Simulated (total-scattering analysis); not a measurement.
# Heating corundum-type Fe₂O₃: energy and volume

720 atoms of corundum-type Fe₂O₃ were heated step by step at zero pressure. The method: classical molecular dynamics, Morse and Coulomb pair potential with partial charges (Pedone, Malavasi, Menziani, Cormack and Segre, J. Phys. Chem. B 110, 11780 (2006)). Each point is an average over 5.2 ps; the energy holds the mean potential energy and 3/2 kT of motion.

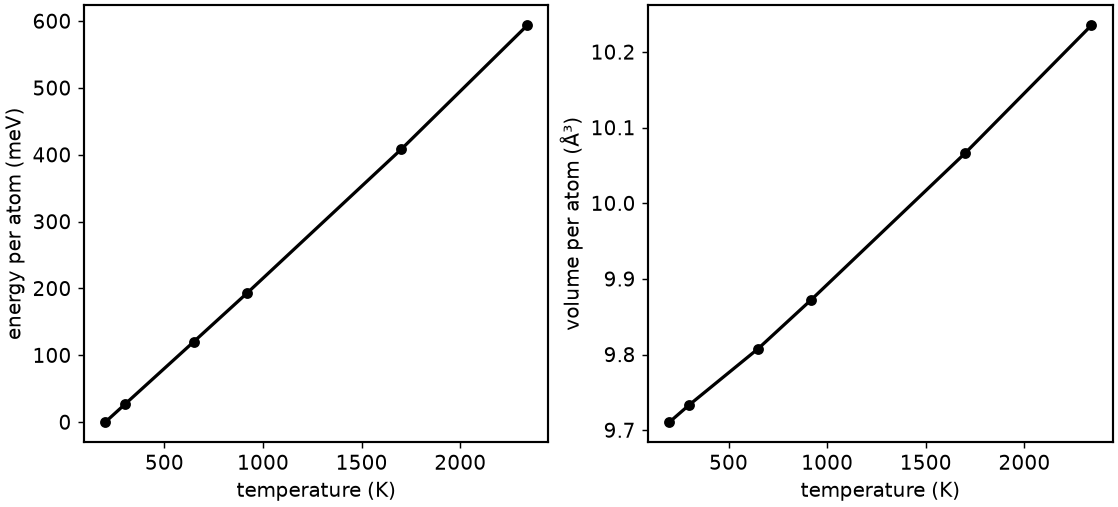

In the crystal the energy rises in a nearly straight line. Up to 920 K its slope is 3.12 k per atom (k is Boltzmann's constant). Classical mechanics gives 3 k for atoms on harmonic springs, half in motion and half in the springs: the rule of Dulong and Petit. Quantum effects, which this run leaves out, would lower it at low temperature. The volume per atom grows with it. A straight line up to 920 K means a linear expansion coefficient of 7.6 × 10⁻⁶ per K (a third of the relative slope of the volume). That is this potential's value, not a measured one. None of the runs shown melted in its few picoseconds. A small perfect crystal without a surface can be heated well beyond its melting point before it melts.

| T (K) | state | energy from the first point (meV/atom) | volume (Å³/atom) |
| --- | --- | --- | --- |
| 200 | crystal | 0.0 | 9.711 |
| 300 | crystal | 26.8 | 9.733 |
| 650 | crystal | 120.7 | 9.808 |
| 920 | crystal | 193.4 | 9.873 |
| 1700 | crystal | 408.1 | 10.066 |
| 2340 | crystal | 593.8 | 10.235 |

Unless a measurement is named, the values are calculated.

Run time: 4 min on 1 thread of Arm Neoverse V1, shared host (LAMMPS, dynamics of 58027 steps in all, Fe2O3, 720 atoms).
